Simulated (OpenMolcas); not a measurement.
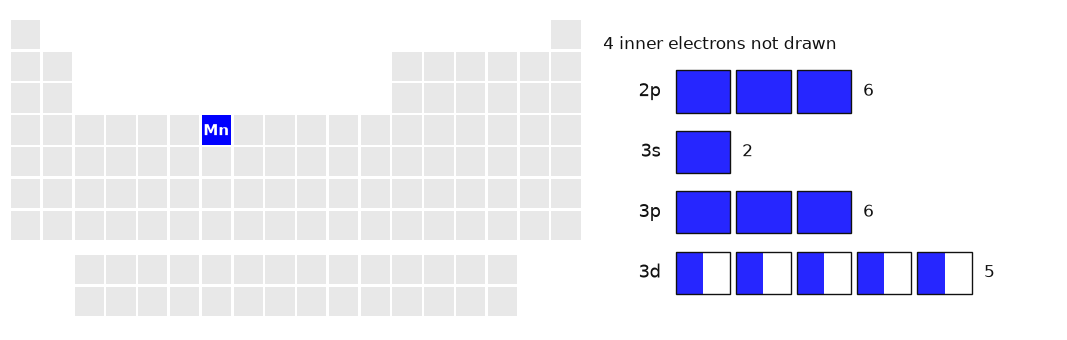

Left, the place of manganese in the periodic table; right, the outer shells of the leading configuration of the lowest level: a box for each of the 2l + 1 orbitals, shaded by the share of the shell that is filled, with the electron count at the right.

Run report: Mn²⁺, multiconfigurational calculation (part 1 of 2)

Mn²⁺, among 8 point charges of −1.6 e at 1.65 Å, cube (Oh), whose field is part of the energies. Computed at this level: state-averaged CASSCF, active space 5 electrons in the shell 3d, basis ANO-RCC-VTZP, DKH2 scalar Hamiltonian, spin-orbit coupling by RASSI with atomic mean-field integrals (OpenMolcas).

Input:
```
&GATEWAY
Coord
1

Mn 0.0 0.0 0.0
Basis=ANO-RCC-VTZP
Group=XYZ
NoMove
AngMom=0.0 0.0 0.0
AMFI
XField
4 Angstrom 0
0.952628 0.952628 0.952628 -1.600000
0.952628 0.952628 -0.952628 -1.600000
0.952628 -0.952628 0.952628 -1.600000
0.952628 -0.952628 -0.952628 -1.600000
&SEWARD
&RASSCF
FileOrb=start.orb
Symmetry=1
Spin=6
nActEl=5 0 0
Inactive=3 6
Ras2=5 0
CIRoot=1 1 1
SDav=1
CIMx=300
Iter=120 100
PrWF=0.3
OrbListing=Nothing
MaxOrb=0
SupSym
1
15 4 5 6 7 8 12 13 14 15 16 17 18 19 20 21
0
>>> COPY $Project.JobIph JOB001
&RASSCF
FileOrb=start.orb
Symmetry=1
Spin=4
nActEl=5 0 0
Inactive=3 6
Ras2=5 0
CIRoot=24 24 1
SDav=24
CIMx=300
Iter=120 100
PrWF=0.3
OrbListing=Nothing
MaxOrb=0
SupSym
1
15 4 5 6 7 8 12 13 14 15 16 17 18 19 20 21
0
>>> COPY $Project.JobIph JOB002
&RASSCF
FileOrb=start.orb
Symmetry=1
Spin=2
nActEl=5 0 0
Inactive=3 6
Ras2=5 0
CIRoot=75 75 1
SDav=75
CIMx=300
Iter=120 100
PrWF=0.3
OrbListing=Nothing
MaxOrb=0
SupSym
1
15 4 5 6 7 8 12 13 14 15 16 17 18 19 20 21
0
>>> COPY $Project.JobIph JOB003
&RASSI
NrOfJobIphs=3 1 24 75
1
1 2 3 4 5 6 7 8 9 10 11 12 13 14 15 16 17 18 19 20 21 22 23 24
1 2 3 4 5 6 7 8 9 10 11 12 13 14 15 16 17 18 19 20 21 22 23 24 25 26 27
28 29 30 31 32 33 34 35 36 37 38 39 40 41 42 43 44 45 46 47 48 49 50 51
52 53 54 55 56 57 58 59 60 61 62 63 64 65 66 67 68 69 70 71 72 73 74 75
IphNames
JOB001
JOB002
JOB003
EJob
SpinOrbit
DIPRint=1.0
SOCoupling=1000.0
Subsets=2
Property=9
'ANGMOM' 1 'ANGMOM' 2 'ANGMOM' 3 'MLTPL  1' 1 'MLTPL  1' 2 'MLTPL  1' 3
'AMFI' 1 'AMFI' 2 'AMFI' 3
SOProperty=3
'ANGMOM' 1 'ANGMOM' 2 'ANGMOM' 3
```

The file start.orb holds starting orbitals from an earlier step. A driver script formed the levels outside the program, from RASSI's spin-orbit matrix and the active-space energies, averaged over the components of each term or state.

Command:
```bash
OMP_NUM_THREADS=1 MOLCAS_MEM=1689 MOLCAS_PROJECT=a pymolcas a.inp > a.log  # once for each step of the input, in one work folder
```

Output (extracts):
```
--- SEWARD ---
Basis set label: MN.ANO-RCC...6S5P3D2F1G.

      Electronic valence basis set:
      ------------------
      Associated Effective Charge  25.000000 au
      Associated Actual Charge     25.000000 au
      Nuclear Model: Point charge

      Shell  nPrim  nBasis  Cartesian Spherical Contaminant
         s      21       6        X
         p      15       5        X
         d      10       3                 X
         f       6       2                 X
         g       4       1                 X
                  Relativistic Douglas-Kroll-Hess integrals:
                    - DKH order of Hamiltonian: 2
                    - DKH order of Properties : 0
                  Atomic mean-field integrals
--- RASSCF ---
Wave function specifications:
      -----------------------------

      Number of closed shell electrons          18
      Number of electrons in active shells       5
      Max number of holes in RAS1 space          0
      Max nr of electrons in RAS3 space          0
      Number of inactive orbitals                9
      Number of active orbitals                  5
      Number of secondary orbitals              45
      Spin quantum number                      2.5
      State symmetry                             1
Orbital specifications:
      -----------------------

      Symmetry species                           1   2
                                                ag  au
      Frozen orbitals                            0   0
      Inactive orbitals                          3   6
      Active orbitals                            5   0
      RAS1 orbitals                              0   0
      RAS2 orbitals                              5   0
      RAS3 orbitals                              0   0
      Secondary orbitals                        22  23
      Deleted orbitals                           0   0
      Number of basis functions                 30  29
      Number of CSFs                             1
      Number of root(s) required                 1
      Iter CI   SX   CI       RASSCF       Energy    max ROT     max BLB   max BLB  Level Ln srch  Step   QN
          iter iter root      energy       change     param      element    value   shift minimum  type update
 Nr of preliminary CI iterations:   1
 ###############################################################################
 ###############################################################################
 ###                                                                         ###
 ###                                                                         ###
 ###    WARNING: Large orbital rotation.                                     ###
 ###                                                                         ###
 ###                                                                         ###
 ###############################################################################
 ###############################################################################
      Molecular orbital   6 of symmetry 1 MO space 2  weight is    0.000168
 ###############################################################################
        ...
       11   1   13    1  -164.96768492   -1.51E-03* -5.21E-03    5  11 2 -6.37E-03*  0.00   1.17    QN   YES
       12   1    9    1  -164.96774429   -5.94E-05* -5.29E-04    8  21 1 -2.71E-04*  0.00   1.01    QN   YES
       13   1    9    1  -164.96774456   -2.69E-07* -2.01E-05    4  12 1  1.44E-05   0.00   1.00    QN   YES
       14   1    5    1  -164.96774456   -5.89E-10  -8.24E-06    4  17 1 -4.67E-06   0.00   0.73    QN   YES
      Convergence after 14 iterations
       15   1    5    1  -164.96774456   -1.74E-10  -8.24E-06    3  12 2  1.49E-06   0.00   0.73    QN   YES
      Natural orbitals and occupation numbers for root  1
      sym 1:   1.000000   1.000000   1.000000   1.000000   1.000000
::    RASSCF root number  1 Total energy:  -1164.96774456
--- RASSCF ---
Wave function specifications:
      -----------------------------

      Number of closed shell electrons          18
      Number of electrons in active shells       5
      Max number of holes in RAS1 space          0
      Max nr of electrons in RAS3 space          0
      Number of inactive orbitals                9
      Number of active orbitals                  5
      Number of secondary orbitals              45
      Spin quantum number                      1.5
      State symmetry                             1
Orbital specifications:
      -----------------------

      Symmetry species                           1   2
                                                ag  au
      Frozen orbitals                            0   0
      Inactive orbitals                          3   6
      Active orbitals                            5   0
      RAS1 orbitals                              0   0
      RAS2 orbitals                              5   0
      RAS3 orbitals                              0   0
      Secondary orbitals                        22  23
      Deleted orbitals                           0   0
      Number of basis functions                 30  29
      Number of CSFs                            24
      Number of root(s) required                24
      Iter CI   SX   CI       RASSCF       Energy    max ROT     max BLB   max BLB  Level Ln srch  Step   QN
          iter iter root      energy       change     param      element    value   shift minimum  type update
 Nr of preliminary CI iterations:   1
      Total energies have been shifted. Add                -1000.00 au
        1   1    7    0  -164.78561889    0.00E+00  -4.37E-02    7  15 1 -2.97E-02*  0.00   0.00    SX    NO
        2   1   13    0  -164.79055594   -4.94E-03* -6.07E-03    6  12 2  1.41E-02*  0.00   0.00    SX    NO
        3   1   12    0  -164.79096812   -4.12E-04*  1.80E-02    6  14 1  8.00E-03*  0.00   0.00    SX    NO
        4   1   13    0  -164.79086494    1.03E-04*  2.17E-02    6  12 2  1.66E-02*  0.00   0.00    SX    NO
        5   1   13    0  -164.79041084    4.54E-04*  2.25E-02    6  12 2 -2.43E-02*  0.00   0.38    SX   YES
        6   1   13    0  -164.79088904   -4.78E-04*  8.60E-03    6  12 2  1.55E-02*  0.00   0.63    QN   YES
        7   1   11    0  -164.79113772   -2.49E-04* -1.05E-03    6  14 1  4.21E-04*  0.00   0.94    QN   YES
        8   1   11    0  -164.79113947   -1.75E-06*  2.42E-04    6  14 1  1.40E-04*  0.00   1.10    QN   YES
        9   1   11    0  -164.79113955   -8.05E-08*  4.50E-05    6  12 2  7.31E-05   0.00   0.92    QN   YES
       10   1    8    0  -164.79113956   -8.11E-09  -6.20E-06    6  12 2  1.00E-05   0.00   1.00    QN   YES
      Convergence after 10 iterations
       11   1    8    0  -164.79113956   -1.80E-10  -6.20E-06    2  11 1 -5.78E-07   0.00   1.00    QN   YES
      Natural orbitals and occupation numbers for root  1
      sym 1:   1.000000   1.000000   1.000000   1.000000   1.000000
      Natural orbitals and occupation numbers for root  2
      sym 1:   1.000000   1.000000   1.000000   1.000000   1.000000
      Natural orbitals and occupation numbers for root  3
      sym 1:   1.000000   1.000000   1.000000   1.000000   1.000000
::    RASSCF root number  1 Total energy:  -1164.88581956
::    RASSCF root number  2 Total energy:  -1164.88581956
::    RASSCF root number  3 Total energy:  -1164.88478487
::    RASSCF root number  4 Total energy:  -1164.85259411
::    RASSCF root number  5 Total energy:  -1164.83325100
::    RASSCF root number  6 Total energy:  -1164.83325100
::    RASSCF root number  7 Total energy:  -1164.83325099
::    RASSCF root number  8 Total energy:  -1164.82634817
::    RASSCF root number  9 Total energy:  -1164.82634816
::    RASSCF root number 10 Total energy:  -1164.82634816
::    RASSCF root number 11 Total energy:  -1164.81696136
::    RASSCF root number 12 Total energy:  -1164.81696136
::    RASSCF root number 13 Total energy:  -1164.80189187
::    RASSCF root number 14 Total energy:  -1164.80189187
::    RASSCF root number 15 Total energy:  -1164.80189187
::    RASSCF root number 16 Total energy:  -1164.75076273
::    RASSCF root number 17 Total energy:  -1164.75076273
::    RASSCF root number 18 Total energy:  -1164.75076272
::    RASSCF root number 19 Total energy:  -1164.70986018
::    RASSCF root number 20 Total energy:  -1164.70986018
::    RASSCF root number 21 Total energy:  -1164.70986018
::    RASSCF root number 22 Total energy:  -1164.69268891
::    RASSCF root number 23 Total energy:  -1164.69268891
::    RASSCF root number 24 Total energy:  -1164.69268891
--- RASSCF ---
Wave function specifications:
      -----------------------------

      Number of closed shell electrons          18
      Number of electrons in active shells       5
      Max number of holes in RAS1 space          0
      Max nr of electrons in RAS3 space          0
      Number of inactive orbitals                9
      Number of active orbitals                  5
      Number of secondary orbitals              45
      Spin quantum number                      0.5
      State symmetry                             1
Orbital specifications:
      -----------------------

      Symmetry species                           1   2
                                                ag  au
      Frozen orbitals                            0   0
      Inactive orbitals                          3   6
      Active orbitals                            5   0
      RAS1 orbitals                              0   0
      RAS2 orbitals                              5   0
      RAS3 orbitals                              0   0
      Secondary orbitals                        22  23
      Deleted orbitals                           0   0
      Number of basis functions                 30  29
      Number of CSFs                            75
      Number of root(s) required                75
      Iter CI   SX   CI       RASSCF       Energy    max ROT     max BLB   max BLB  Level Ln srch  Step   QN
          iter iter root      energy       change     param      element    value   shift minimum  type update
 Nr of preliminary CI iterations:   1
      Total energies have been shifted. Add                -1000.00 au
        1   1   11    0  -164.68774855    0.00E+00  -1.47E-02    7  15 1 -1.43E-02*  0.00   0.00    SX    NO
        2   1   12    0  -164.68886954   -1.12E-03*  1.07E-03    7  20 1  2.62E-03*  0.00   0.00    SX    NO
        3   1   12    0  -164.68891033   -4.08E-05*  2.56E-03    5  10 2 -1.11E-03*  0.00   0.00    SX    NO
        4   1   13    0  -164.68890486    5.47E-06*  3.90E-03    6  12 2  2.90E-03*  0.00   0.00    SX    NO
        5   1   15    0  -164.68887355    3.13E-05* -5.38E-03    6  12 2 -5.41E-03*  0.00   0.33    SX   YES
        6   1   16    0  -164.68887371   -1.59E-07* -7.78E-03    6  12 2  5.53E-03*  0.00   0.50    SX   YES
        7   1   16    0  -164.68876492    1.09E-04*  9.75E-03    6  12 2 -1.03E-02*  0.00   0.35    SX   YES
        8   1   16    0  -164.68878730   -2.24E-05*  1.34E-02    6  12 2  9.77E-03*  0.00   0.52    SX   YES
        9   1   16    0  -164.68848344    3.04E-04*  1.56E-02    6  12 2 -1.73E-02*  0.00   0.35    SX   YES
       10   1   16    0  -164.68862438   -1.41E-04* -1.96E-02    6  12 2  1.50E-02*  0.00   0.55    SX   YES
       11   1   16    0  -164.68801198    6.12E-04*  2.12E-02    6  12 2 -2.49E-02*  0.00   0.36    SX   YES
       12   1   16    0  -164.68844523   -4.33E-04*  2.42E-02    6  12 2  1.95E-02*  0.00   0.58    SX   YES
       13   1   16    0  -164.68755397    8.91E-04*  2.49E-02    6  12 2 -3.03E-02*  0.00   0.37    SX   YES
       14   1   16    0  -164.68833167   -7.78E-04* -1.15E-02    6  12 2  2.22E-02*  0.00   0.60    QN   YES
       15   1   13    0  -164.68889601   -5.64E-04* -2.17E-03    5  10 2 -1.71E-03*  0.00   0.86    QN   YES
       16   1   12    0  -164.68891464   -1.86E-05*  5.18E-04    5  10 2 -4.70E-04*  0.00   1.20    QN   YES
       17   1   11    0  -164.68891539   -7.57E-07* -4.34E-05    5  10 2  1.19E-04*  0.00   0.94    QN   YES
       18   1    9    0  -164.68891541   -1.20E-08* -9.62E-06    4  11 2  1.01E-05   0.00   0.99    QN   YES
       19   1    5    0  -164.68891541   -4.48E-10   1.38E-06    1  11 2  1.43E-06   0.00   1.06    QN   YES
      Convergence after 19 iterations
       20   1    5    0  -164.68891541   -6.59E-12   1.38E-06    6  15 2 -2.23E-07   0.00   1.06    QN   YES
      Natural orbitals and occupation numbers for root  1
      sym 1:   1.000646   0.999570   1.000646   0.999570   0.999570
      Natural orbitals and occupation numbers for root  2
      sym 1:   1.017601   0.433320   1.365649   0.619588   1.563843
      Natural orbitals and occupation numbers for root  3
      sym 1:   1.730815   0.286951   1.197794   0.809905   0.974536
::    RASSCF root number  1 Total energy:  -1164.83305531
::    RASSCF root number  2 Total energy:  -1164.80186318
::    RASSCF root number  3 Total energy:  -1164.80186318
::    RASSCF root number  4 Total energy:  -1164.80186318
::    RASSCF root number  5 Total energy:  -1164.79185705
::    RASSCF root number  6 Total energy:  -1164.79185705
::    RASSCF root number  7 Total energy:  -1164.79185705
::    RASSCF root number  8 Total energy:  -1164.78736623
::    RASSCF root number  9 Total energy:  -1164.78736623
::    RASSCF root number 10 Total energy:  -1164.78289134
::    RASSCF root number 11 Total energy:  -1164.77782779
::    RASSCF root number 12 Total energy:  -1164.77782779
::    RASSCF root number 13 Total energy:  -1164.77782779
::    RASSCF root number 14 Total energy:  -1164.77466053
::    RASSCF root number 15 Total energy:  -1164.77466053
::    RASSCF root number 16 Total energy:  -1164.76976577
::    RASSCF root number 17 Total energy:  -1164.76976576
::    RASSCF root number 18 Total energy:  -1164.76976576
::    RASSCF root number 19 Total energy:  -1164.76867868
::    RASSCF root number 20 Total energy:  -1164.76867868
::    RASSCF root number 21 Total energy:  -1164.76867867
::    RASSCF root number 22 Total energy:  -1164.76564134
::    RASSCF root number 23 Total energy:  -1164.76564134
::    RASSCF root number 24 Total energy:  -1164.76564134
::    RASSCF root number 25 Total energy:  -1164.76559412
::    RASSCF root number 26 Total energy:  -1164.75408908
::    RASSCF root number 27 Total energy:  -1164.75408908
::    RASSCF root number 28 Total energy:  -1164.74879422
::    RASSCF root number 29 Total energy:  -1164.74879422
::    RASSCF root number 30 Total energy:  -1164.74879422
```

(Continued in part 2.) Outcome of the run: converged.

The OpenMolcas run behind this took 45 s of wall time on one thread of Arm Neoverse N1. The host was shared with other jobs, which can slow a run.
